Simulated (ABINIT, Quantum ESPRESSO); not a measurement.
# One crystal, two programs: phonons of Ca

Calcium (Ca, space group Fm3̄m, No. 225). All runs use LDA. The cells differ a little: a = 5.342 Å (ABINIT) and a = 5.337 Å (Quantum ESPRESSO).

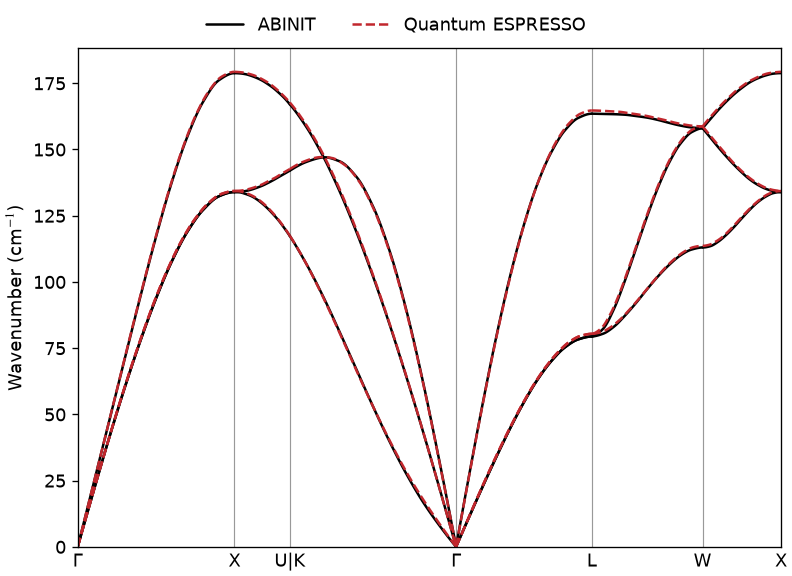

| branch at L | ABINIT (cm⁻¹) | Quantum ESPRESSO (cm⁻¹) |
| --- | --- | --- |
| 1 | 79.4 | 80.4 |
| 2 | 79.4 | 80.4 |
| 3 | 164 | 165 |

The largest difference at the labelled points that lie on all the meshes is 1.2 cm⁻¹, at L between ABINIT and Quantum ESPRESSO: 0.7 % of the highest frequency. Besides the program, at least the smearing, the cutoffs and the k-point meshes differ between the runs.

Values given without a source come from calculations.

Wall times in the study that this comes from, which may hold more runs than are used here (LDA, Ca, 1 atom), on shared hosts:

| program | run | k-mesh | cutoff | q-mesh | hardware | wall time |
| --- | --- | --- | --- | --- | --- | --- |
| Quantum ESPRESSO's pw.x | SCF | 12×12×12 | 72 Ry | – | 4 MPI ranks of Arm Neoverse V1 | 8.4 s |
| Quantum ESPRESSO's ph.x | phonons by linear response | 12×12×12 | 72 Ry | 4×4×4 | 4 MPI ranks of Arm Neoverse V1 | 40 min |
| Quantum ESPRESSO's matdyn.x | phonon dispersion | 12×12×12 | 72 Ry | 4×4×4 | 1 thread of Arm Neoverse V1 | 0.47 s |

Each time is that of one step. Some steps read the files of earlier runs, which need not all be listed here.

[This study's Quantum ESPRESSO runs used version 7.5.]
